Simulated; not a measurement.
## Molecular dynamics, with input and output: CH$_{5}$FNSi

The run: molecular dynamics of CH$_{5}$FNSi, multiplicity 2, SMILES C[N][SiH2]F. Method and program: UKS r2SCAN/6-31G*.

The geometry comes from this level: PBE0-D4/def2-TZVP. Figures and captions count atoms from 1; the log counts them from 0 in places.

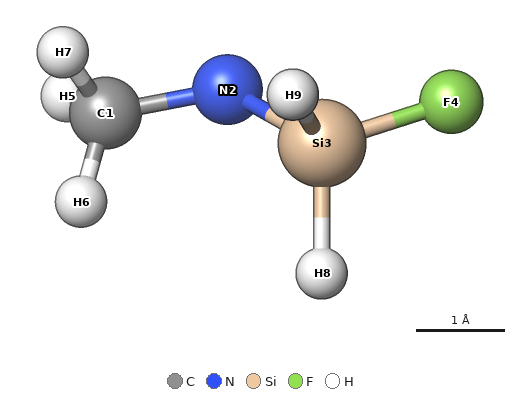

The structure as given in the input (ball-and-stick view, seen at a tilt; atoms are numbered from 1 in the order of the input). Bond lengths as drawn: C–H 1.09 to 1.10 Å, C–N 1.42 Å, F–Si 1.59 Å, H–Si 1.49 Å and N–Si 1.72 Å.

## Summary

```csv
quantity,value
outcome,finished
mean temperature over the second half,545 K
trajectory,"50 steps, 100 fs"
ensemble,nvt_langevin
temperature in the input,1000 K
time step,2 fs
potential energy (last step),−13198.6189 eV
⟨S²⟩ (last step),0.756
SCF solution under orbital rotations (last step),stable
largest force (length of the vector) (last step),2.166 eV/Å
dipole moment (last step),2.77 D
hardware,"4 threads of Arm Neoverse V2, 23 GiB of memory available, shared host"
wall time,95 s (CPU time 6.1 min)
peak memory,0.21 GiB
```

## Notes

So short a trajectory is not equilibrated. The logged temperature at the start can lie below the typed one, since it is counted over all degrees of freedom. The mean temperature stays far from the 1000 K of the thermostat over the second half: the run isn't equilibrated.

## Input
```yaml
crystal:
  periodic: [false, false, false]
  atoms:
    - {symbol: C, position_ang: [-0.122333, 1.358399, -0.362157]}
    - {symbol: N, position_ang: [-0.726885, 0.216460, 0.223315]}
    - {symbol: Si, position_ang: [0.073391, -1.298563, 0.391979]}
    - {symbol: F, position_ang: [-0.905884, -2.310355, 1.134523]}
    - {symbol: H, position_ang: [-0.651436, 2.275599, -0.086694]}
    - {symbol: H, position_ang: [0.949642, 1.477039, -0.146803]}
    - {symbol: H, position_ang: [-0.201060, 1.267949, -1.458668]}
    - {symbol: H, position_ang: [1.291752, -1.159167, 1.230414]}
    - {symbol: H, position_ang: [0.381214, -1.873461, -0.943010]}
basis:
  gaussian: {orbitals: "6-31G*"}
magnetization: {spin_polarized: true, initial_magnetization: 1}
hamiltonian: {xc: {name: r2SCAN}}
md: {timestep: 2 fs, n_steps: 50, ensemble: nvt_langevin, temperature: 1000, initial_velocities: maxwell_boltzmann, friction: 0.01, seed: 776}
```

Command:
```bash
dft run in.yaml --threads 4 --pin off --events-out ev --progress --plain --max-ram 10444MiB
```

## What the program printed
```
Functional definition: r2SCAN
  name "r2SCAN"
  cite "Furness, Kaplan, Ning, Perdew & Sun, J. Phys. Chem. Lett. 11, 8208 (2020) doi:10.1021/acs.jpclett.0c02405"
  cite "Furness, Kaplan, Ning, Perdew & Sun, J. Phys. Chem. Lett. 11, 9248 (2020) doi:10.1021/acs.jpclett.0c03077"
  parent r2scan
  parameter k0 = 0.174
  parameter k1 = 0.065
  parameter a1 = 4.9479
  exchange = r2scan_x(k0 = k0, k1 = k1, a1 = a1)
  correlation = r2scan_c
901 factors; their error is unknown
mean field evaluation 1: about -13193.2229 eV, gradient 3.7e1 eV
mean field evaluation 2: about -13179.8467 eV, gradient 6.4e1 eV
mean field evaluation 4: about -13199.0384 eV, gradient 4.8e0 eV
mean field evaluation 8: about -13199.1332 eV, gradient 1.6e-1 eV
mean field evaluation 16: about -13199.0641 eV, gradient 6.0e-4 eV
mean field -13199.06412378 eV, -485.0566599018 hartree, gradient 6.6e-5 eV, S^2 0.755390; 2 other end points of the search recorded, 0 dependent functions left out
the calculation of the forces begins
reference -13199.06413415 eV, -485.0566602828 hartree; 21, 20 occupied and 53, 54 virtual orbitals, 901 factors
md step     0: t =     0.00 fs  T =   888.9 K  F+E_penalty+E_count = -13199.06412378 eV  E_kin = 1.034080 eV  (52 SCF iters)
these checks for a lower state are left out or cut short: starts, cluster_reference, orbital_swaps, neighbouring_geometries, increment
901 factors; their error is unknown
mean field evaluation 32: about -13198.6213 eV, gradient 1.7e-3 eV
mean field -13198.62129909 eV, -485.0403863948 hartree, gradient 2.8e-5 eV, S^2 0.755724; 0 other end points of the search recorded, 0 dependent functions left out
the calculation of the forces begins
reference -13198.62130941 eV, -485.0403867739 hartree; 21, 20 occupied and 53, 54 virtual orbitals, 901 factors
md step     1: t =     2.00 fs  T =   683.5 K  F+E_penalty+E_count = -13198.62129909 eV  E_kin = 0.795116 eV  (40 SCF iters)
[... from here on the SCF iterations and repeated set-up lines of each step are left out, up to the last step ...]
md step     2: t =     4.00 fs  T =   632.1 K  F+E_penalty+E_count = -13198.56640632 eV  E_kin = 0.735383 eV  (37 SCF iters)
md step     3: t =     6.00 fs  T =   413.7 K  F+E_penalty+E_count = -13198.26117411 eV  E_kin = 0.481299 eV  (38 SCF iters)
md step     4: t =     8.00 fs  T =   361.1 K  F+E_penalty+E_count = -13198.18499240 eV  E_kin = 0.420115 eV  (39 SCF iters)
md step     5: t =    10.00 fs  T =   605.0 K  F+E_penalty+E_count = -13198.47447440 eV  E_kin = 0.703802 eV  (39 SCF iters)
md step     6: t =    12.00 fs  T =   686.0 K  F+E_penalty+E_count = -13198.55809290 eV  E_kin = 0.798044 eV  (44 SCF iters)
md step     7: t =    14.00 fs  T =   653.6 K  F+E_penalty+E_count = -13198.49706870 eV  E_kin = 0.760381 eV  (38 SCF iters)
md step     8: t =    16.00 fs  T =   559.6 K  F+E_penalty+E_count = -13198.41961914 eV  E_kin = 0.651017 eV  (40 SCF iters)
md step     9: t =    18.00 fs  T =   531.3 K  F+E_penalty+E_count = -13198.34797956 eV  E_kin = 0.618035 eV  (41 SCF iters)
md step    10: t =    20.00 fs  T =   390.5 K  F+E_penalty+E_count = -13198.17576725 eV  E_kin = 0.454229 eV  (44 SCF iters)
md step    11: t =    22.00 fs  T =   580.7 K  F+E_penalty+E_count = -13198.45227565 eV  E_kin = 0.675570 eV  (42 SCF iters)
md step    12: t =    24.00 fs  T =   530.7 K  F+E_penalty+E_count = -13198.44517830 eV  E_kin = 0.617428 eV  (41 SCF iters)
md step    13: t =    26.00 fs  T =   498.3 K  F+E_penalty+E_count = -13198.40509509 eV  E_kin = 0.579640 eV  (39 SCF iters)
md step    14: t =    28.00 fs  T =   643.4 K  F+E_penalty+E_count = -13198.47682433 eV  E_kin = 0.748521 eV  (40 SCF iters)
md step    15: t =    30.00 fs  T =   640.2 K  F+E_penalty+E_count = -13198.53605638 eV  E_kin = 0.744750 eV  (39 SCF iters)
md step    16: t =    32.00 fs  T =   638.4 K  F+E_penalty+E_count = -13198.60082073 eV  E_kin = 0.742655 eV  (38 SCF iters)
md step    17: t =    34.00 fs  T =   701.6 K  F+E_penalty+E_count = -13198.66608742 eV  E_kin = 0.816236 eV  (37 SCF iters)
md step    18: t =    36.00 fs  T =   683.5 K  F+E_penalty+E_count = -13198.53959902 eV  E_kin = 0.795103 eV  (37 SCF iters)
md step    19: t =    38.00 fs  T =   610.1 K  F+E_penalty+E_count = -13198.39284635 eV  E_kin = 0.709730 eV  (36 SCF iters)
md step    20: t =    40.00 fs  T =   647.5 K  F+E_penalty+E_count = -13198.44005061 eV  E_kin = 0.753275 eV  (37 SCF iters)
md step    21: t =    42.00 fs  T =   587.2 K  F+E_penalty+E_count = -13198.40021848 eV  E_kin = 0.683101 eV  (39 SCF iters)
md step    22: t =    44.00 fs  T =   675.3 K  F+E_penalty+E_count = -13198.47186247 eV  E_kin = 0.785626 eV  (40 SCF iters)
md step    23: t =    46.00 fs  T =   785.4 K  F+E_penalty+E_count = -13198.60795518 eV  E_kin = 0.913638 eV  (43 SCF iters)
md step    24: t =    48.00 fs  T =   744.9 K  F+E_penalty+E_count = -13198.56819321 eV  E_kin = 0.866528 eV  (39 SCF iters)
md step    25: t =    50.00 fs  T =   789.3 K  F+E_penalty+E_count = -13198.53300682 eV  E_kin = 0.918242 eV  (54 SCF iters)
md step    26: t =    52.00 fs  T =   789.1 K  F+E_penalty+E_count = -13198.66326051 eV  E_kin = 0.917975 eV  (46 SCF iters)
md step    27: t =    54.00 fs  T =   739.9 K  F+E_penalty+E_count = -13198.71372032 eV  E_kin = 0.860749 eV  (41 SCF iters)
md step    28: t =    56.00 fs  T =   624.3 K  F+E_penalty+E_count = -13198.55369576 eV  E_kin = 0.726242 eV  (39 SCF iters)
md step    29: t =    58.00 fs  T =   615.3 K  F+E_penalty+E_count = -13198.49338836 eV  E_kin = 0.715848 eV  (38 SCF iters)
md step    30: t =    60.00 fs  T =   488.2 K  F+E_penalty+E_count = -13198.37309592 eV  E_kin = 0.567936 eV  (44 SCF iters)
md step    31: t =    62.00 fs  T =   522.6 K  F+E_penalty+E_count = -13198.43103350 eV  E_kin = 0.607975 eV  (43 SCF iters)
md step    32: t =    64.00 fs  T =   566.6 K  F+E_penalty+E_count = -13198.58657569 eV  E_kin = 0.659182 eV  (40 SCF iters)
md step    33: t =    66.00 fs  T =   646.7 K  F+E_penalty+E_count = -13198.54386836 eV  E_kin = 0.752291 eV  (39 SCF iters)
md step    34: t =    68.00 fs  T =   632.7 K  F+E_penalty+E_count = -13198.57605940 eV  E_kin = 0.736021 eV  (39 SCF iters)
md step    35: t =    70.00 fs  T =   685.6 K  F+E_penalty+E_count = -13198.60728344 eV  E_kin = 0.797612 eV  (38 SCF iters)
md step    36: t =    72.00 fs  T =   538.2 K  F+E_penalty+E_count = -13198.47297369 eV  E_kin = 0.626135 eV  (40 SCF iters)
md step    37: t =    74.00 fs  T =   496.7 K  F+E_penalty+E_count = -13198.54684946 eV  E_kin = 0.577835 eV  (39 SCF iters)
md step    38: t =    76.00 fs  T =   611.9 K  F+E_penalty+E_count = -13198.61200386 eV  E_kin = 0.711864 eV  (43 SCF iters)
md step    39: t =    78.00 fs  T =   519.9 K  F+E_penalty+E_count = -13198.48504977 eV  E_kin = 0.604856 eV  (44 SCF iters)
md step    40: t =    80.00 fs  T =   391.5 K  F+E_penalty+E_count = -13198.39282300 eV  E_kin = 0.455449 eV  (46 SCF iters)
md step    41: t =    82.00 fs  T =   331.4 K  F+E_penalty+E_count = -13198.33288646 eV  E_kin = 0.385523 eV  (45 SCF iters)
md step    42: t =    84.00 fs  T =   495.6 K  F+E_penalty+E_count = -13198.56307935 eV  E_kin = 0.576545 eV  (42 SCF iters)
md step    43: t =    86.00 fs  T =   520.3 K  F+E_penalty+E_count = -13198.68581957 eV  E_kin = 0.605310 eV  (42 SCF iters)
md step    44: t =    88.00 fs  T =   467.8 K  F+E_penalty+E_count = -13198.60361037 eV  E_kin = 0.544195 eV  (44 SCF iters)
md step    45: t =    90.00 fs  T =   412.4 K  F+E_penalty+E_count = -13198.59448248 eV  E_kin = 0.479707 eV  (44 SCF iters)
md step    46: t =    92.00 fs  T =   327.5 K  F+E_penalty+E_count = -13198.49049056 eV  E_kin = 0.380981 eV  (41 SCF iters)
md step    47: t =    94.00 fs  T =   459.9 K  F+E_penalty+E_count = -13198.55674534 eV  E_kin = 0.534999 eV  (38 SCF iters)
md step    48: t =    96.00 fs  T =   415.6 K  F+E_penalty+E_count = -13198.54781460 eV  E_kin = 0.483520 eV  (41 SCF iters)
md step    49: t =    98.00 fs  T =   492.0 K  F+E_penalty+E_count = -13198.45403174 eV  E_kin = 0.572381 eV  (39 SCF iters)
these checks for a lower state are left out or cut short: starts, cluster_reference, orbital_swaps, neighbouring_geometries, increment
901 factors; their error is unknown
mean field evaluation 448: about -13198.6067 eV, gradient 3.5e0 eV
mean field -13198.61884487 eV, -485.0402962037 hartree, gradient 3.1e-5 eV, S^2 0.755782; 0 other end points of the search recorded, 0 dependent functions left out
the calculation of the forces begins
reference -13198.61885567 eV, -485.0402966007 hartree; 21, 20 occupied and 53, 54 virtual orbitals, 901 factors
901 factors; their error is unknown
mean field evaluation 480: about -13197.5616 eV, gradient 6.5e0 eV
mean field -13198.61884487 eV, -485.0402962037 hartree, gradient 3.1e-5 eV, S^2 0.755782; 4 other end points of the search recorded, 0 dependent functions left out
the calculation of the forces begins
reference -13198.61885567 eV, -485.0402966007 hartree; 21, 20 occupied and 53, 54 virtual orbitals, 901 factors
md step    50: t =   100.00 fs  T =   600.2 K  F+E_penalty+E_count = -13198.61884487 eV  E_kin = 0.698258 eV  (66 SCF iters)
```

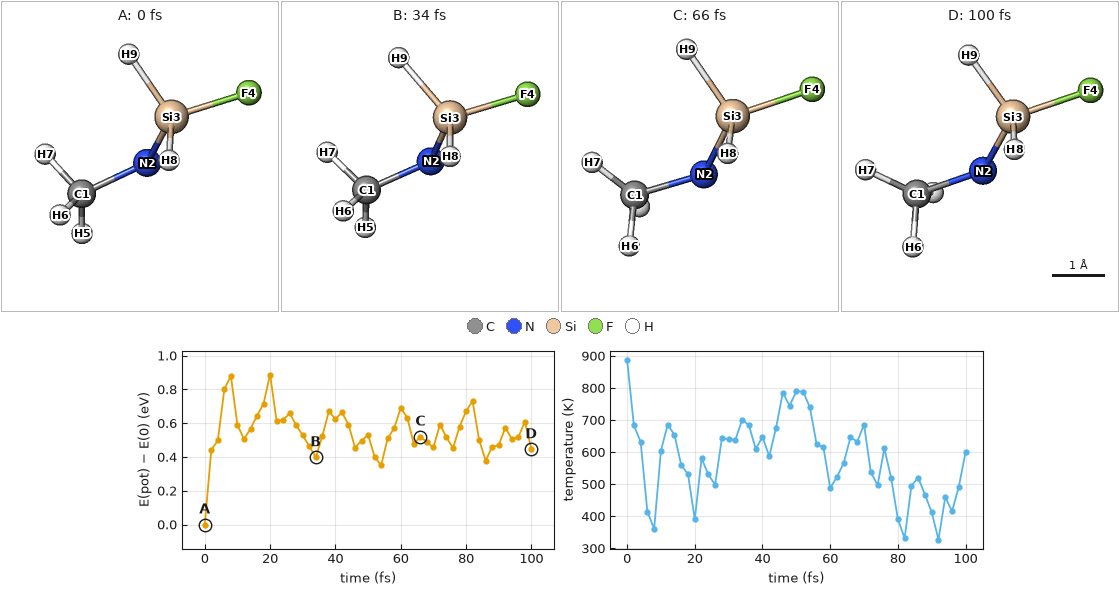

Frames of the molecular dynamics (ball-and-stick, seen at a tilt) above the curves, on which the letters mark them. The trajectory kept here has 51 frames over 100 fs. The temperature starts at 889 K, ranges from 327 to 889 K and averages 545 K over the second half. The potential energy ends 0.445 eV above its first value. After an unweighted best fit of the last frame on the first, the root-mean-square displacement is 0.47 Å.

```
Total energy: -13198.61885567 eV, -485.0402966007 hartree
Atom 0 at    -0.456965     1.248157    -0.923426 Å, force    -1.571752    -1.235413     0.833837 eV/Å
Atom 1 at    -0.680682     0.102281    -0.027284 Å, force     0.594639     0.904385    -0.570555 eV/Å
Atom 2 at    -0.262777    -1.532719     0.084306 Å, force     1.134331    -1.287725    -0.227339 eV/Å
Atom 3 at    -1.269711    -2.426861     0.977137 Å, force    -0.068278     0.529144    -0.181319 eV/Å
Atom 4 at    -1.503499     1.624959    -0.883658 Å, force     0.654062     0.703569    -0.822769 eV/Å
Atom 5 at     0.153551     1.928964    -0.359357 Å, force     0.364724     0.758526     0.468217 eV/Å
Atom 6 at    -0.026444     1.201486    -1.960927 Å, force    -0.386337    -0.730195     0.674882 eV/Å
Atom 7 at     1.104385    -1.738043     0.722784 Å, force    -0.457047     0.445123    -0.080619 eV/Å
Atom 8 at    -0.151076    -2.177328    -1.253331 Å, force    -0.264342    -0.087415    -0.094334 eV/Å
Dipole moment:     0.196367     0.422677    -0.338261 e Å
```

## Trajectory as extended XYZ (Å, eV, eV/Å), 11 of the 51 frames kept, from step=0 to step=50
```
9
Properties=species:S:1:pos:R:3:forces:R:3 step=0 time_fs=0.0 energy=-13199.06412 temperature=888.9
C    -0.1223    1.3584   -0.3622    0.0796   0.0709  -0.0407
N    -0.7269    0.2165    0.2233   -0.2678  -0.0365   0.0867
Si    0.0734   -1.2986    0.3920    0.2486   0.0064  -0.0952
F    -0.9059   -2.3104    1.1345   -0.3270  -0.3076   0.2366
H    -0.6514    2.2756   -0.0867   -0.0607   0.1434   0.0300
H     0.9496    1.4770   -0.1468    0.1680   0.0646   0.0210
H    -0.2011    1.2679   -1.4587   -0.0118  -0.0063  -0.1385
H     1.2918   -1.1592    1.2304    0.1115   0.0505   0.0063
H     0.3812   -1.8735   -0.9430    0.0596   0.0146  -0.1060
9
Properties=species:S:1:pos:R:3:forces:R:3 step=5 time_fs=10.0 energy=-13198.47447 temperature=605.0
C    -0.1145    1.2729   -0.4284    0.5605   3.2902   1.9895
N    -0.8526    0.2576    0.2315    1.6469  -2.4699  -0.6555
Si    0.1269   -1.3204    0.3562   -2.9122   0.8547   0.8124
F    -0.9350   -2.2566    1.1594    0.6307   0.1195  -0.0160
H    -0.6022    2.2227   -0.0722    0.4354  -0.1740  -0.2250
H     1.0071    1.4986   -0.2308   -1.1583  -1.1128  -0.1689
H    -0.2584    1.3967   -1.4791   -0.2495  -0.6866  -1.3762
H     1.2864   -1.0196    1.1927    0.5858  -0.0547   0.0674
H     0.3013   -2.0800   -0.8916    0.4608   0.2336  -0.4278
9
Properties=species:S:1:pos:R:3:forces:R:3 step=10 time_fs=20.0 energy=-13198.17577 temperature=390.5
C    -0.1103    1.2821   -0.4966    0.4641  -0.7698   5.4254
N    -0.8959    0.1677    0.1963    0.9959   1.2526  -0.4433
Si    0.0866   -1.2986    0.3540   -1.1679  -1.2456   0.2987
F    -0.9901   -2.2435    1.1893    1.4262   0.5244  -0.6139
H    -0.4062    2.3432   -0.1122    0.5521  -1.9428  -0.9942
H     0.9575    0.9737   -0.3453   -0.1745   1.4728   0.0279
H    -0.2617    1.0328   -1.4561   -0.9588   0.0924  -4.3055
H     1.4207   -1.0742    1.0537   -0.6953   0.0577   0.0421
H     0.4861   -2.0482   -0.9367   -0.4418   0.5583   0.5628
9
Properties=species:S:1:pos:R:3:forces:R:3 step=15 time_fs=30.0 energy=-13198.53606 temperature=640.2
C    -0.1562    1.1340   -0.5160    1.7796   4.3116   1.3365
N    -0.8672    0.1495    0.1506   -0.1993  -0.0331   0.2664
Si    0.0370   -1.3170    0.3504   -1.4282  -0.6566   0.2812
F    -1.0298   -2.2184    1.1831    0.7831  -0.1029  -0.3760
H    -0.4738    2.2849   -0.3787   -0.1438  -2.1810   0.4513
H     0.9720    1.2454   -0.3352   -0.9006  -0.6375  -0.3300
H    -0.3200    1.1161   -1.5560   -0.1523  -0.6772  -2.0095
H     1.3205   -1.2695    1.0298    0.4710   0.2401   0.5847
H     0.3464   -1.8109   -1.0088   -0.2096  -0.2633  -0.2046
9
Properties=species:S:1:pos:R:3:forces:R:3 step=20 time_fs=40.0 energy=-13198.44005 temperature=647.5
C    -0.1846    1.1730   -0.6178   -0.9922   0.4322   0.8020
N    -0.7964    0.1147    0.1291    0.2054   0.5566  -0.0847
Si   -0.0098   -1.3625    0.3226   -0.4077  -0.4661  -0.3107
F    -1.0177   -2.2289    1.1618   -0.8051  -1.1929   0.8616
H    -0.9430    1.9935   -0.3453    1.9787   0.0529  -1.1635
H     0.9310    1.3314   -0.3969   -1.3644   0.3689  -0.1806
H    -0.2596    0.8701   -1.6938   -0.0803   0.5521   0.3509
H     1.2067   -1.3807    1.1412    0.7231   0.0291  -0.2560
H    -0.1329   -1.8105   -1.0977    0.7425  -0.3328  -0.0190
9
Properties=species:S:1:pos:R:3:forces:R:3 step=25 time_fs=50.0 energy=-13198.53301 temperature=789.3
C    -0.2683    1.2356   -0.7254    1.4330   0.1003  -0.6725
N    -0.7338    0.1378    0.1329   -0.0886   2.2036  -0.6460
Si   -0.0408   -1.4264    0.2927    0.6734  -0.4765  -0.7549
F    -1.0654   -2.2748    1.1667   -0.1788  -0.2931   0.5330
H    -0.8439    2.2270   -0.8981   -0.0974  -1.8159   1.0073
H     0.7929    1.6299   -0.3951   -1.5128  -1.0021  -0.7159
H    -0.1955    0.7744   -1.7773    0.3485   0.6880   1.0863
H     1.3535   -1.5013    0.9900   -0.9808   0.1448  -0.5940
H    -0.1324   -2.0731   -1.1120    0.4035   0.4507   0.7567
9
Properties=species:S:1:pos:R:3:forces:R:3 step=30 time_fs=60.0 energy=-13198.37310 temperature=488.2
C    -0.3198    1.2596   -0.8068    2.1835  -0.2641  -0.7064
N    -0.6867    0.2492    0.1070    0.2403  -2.5347   0.6452
Si   -0.0830   -1.5007    0.2660   -0.6705   1.8551   0.2606
F    -1.1178   -2.3620    1.1747    0.4185   0.7090  -0.2645
H    -1.1679    1.9959   -0.8935    1.1729  -0.2683  -0.1758
H     0.6865    1.6940   -0.4041   -1.6519   0.1910  -0.0678
H     0.1533    0.9208   -1.8173   -1.3720   0.3145   0.9005
H     1.3057   -1.6548    0.7378    0.1393   0.4280   0.7812
H     0.0984   -2.1971   -0.9686   -0.4601  -0.4304  -1.3730
9
Properties=species:S:1:pos:R:3:forces:R:3 step=35 time_fs=70.0 energy=-13198.60728 temperature=685.6
C    -0.2851    1.2667   -0.8636   -1.7987   0.1809   0.9818
N    -0.6523    0.1992    0.0957    0.4916  -0.1991  -0.7398
Si   -0.1548   -1.5118    0.2193   -1.0868   0.3053   0.3088
F    -1.1623   -2.4471    1.1554    0.8797   1.3177  -0.8861
H    -1.1951    1.9165   -0.9961    0.1660  -0.5826   0.1934
H     0.3196    2.0043   -0.2681    0.3926  -0.7643  -0.8458
H    -0.0170    1.0404   -1.9281    0.7489  -0.1920   0.9637
H     1.1497   -1.4210    0.9200    0.0937  -0.1204  -0.0290
H    -0.1283   -2.2255   -1.0920    0.1130   0.0545   0.0529
9
Properties=species:S:1:pos:R:3:forces:R:3 step=40 time_fs=80.0 energy=-13198.39282 temperature=391.5
C    -0.3877    1.2824   -0.8814    1.9221  -1.7721   1.2701
N    -0.6051    0.1261    0.0282   -0.7252   2.3471  -0.8765
Si   -0.2251   -1.4925    0.1820    0.5417  -1.3621   0.0877
F    -1.1968   -2.4600    1.0811    0.3716   0.8758  -0.5046
H    -1.3248    1.8247   -1.0465    0.3028   0.0827  -0.1606
H     0.4551    1.9452   -0.4926   -1.3324  -0.3186   0.4312
H     0.1787    0.9151   -1.7523   -0.9622   0.1578  -0.7177
H     1.0561   -1.3180    1.0390   -0.5188  -0.5665  -0.7297
H    -0.2953   -2.1943   -1.2347    0.4004   0.5559   1.2002
9
Properties=species:S:1:pos:R:3:forces:R:3 step=45 time_fs=90.0 energy=-13198.59448 temperature=412.4
C    -0.4297    1.2243   -0.8725   -0.1157   1.4377  -1.9976
N    -0.6123    0.1668   -0.0487   -1.0608  -2.3280   2.0360
Si   -0.2666   -1.5147    0.1444    0.7458   1.3831  -0.7316
F    -1.2035   -2.4504    1.0143   -0.9399   0.0542   0.4364
H    -1.3333    1.8579   -1.0551   -0.2664  -0.4932   0.3269
H     0.1612    1.9945   -0.3255    0.5436  -0.3051  -0.4913
H    -0.0852    0.9563   -1.9148    0.4944   0.5841   0.7287
H     1.0226   -1.5549    0.7902    0.8216   0.1309   0.5536
H    -0.1136   -2.1518   -1.1447   -0.2227  -0.4637  -0.8611
9
Properties=species:S:1:pos:R:3:forces:R:3 step=50 time_fs=100.0 energy=-13198.61885 temperature=600.2
C    -0.4570    1.2482   -0.9234   -1.5718  -1.2354   0.8338
N    -0.6807    0.1023   -0.0273    0.5946   0.9044  -0.5706
Si   -0.2628   -1.5327    0.0843    1.1343  -1.2877  -0.2273
F    -1.2697   -2.4269    0.9771   -0.0683   0.5291  -0.1813
H    -1.5035    1.6250   -0.8837    0.6541   0.7036  -0.8228
H     0.1536    1.9290   -0.3594    0.3647   0.7585   0.4682
H    -0.0264    1.2015   -1.9609   -0.3863  -0.7302   0.6749
H     1.1044   -1.7380    0.7228   -0.4570   0.4451  -0.0806
H    -0.1511   -2.1773   -1.2533   -0.2643  -0.0874  -0.0943
```
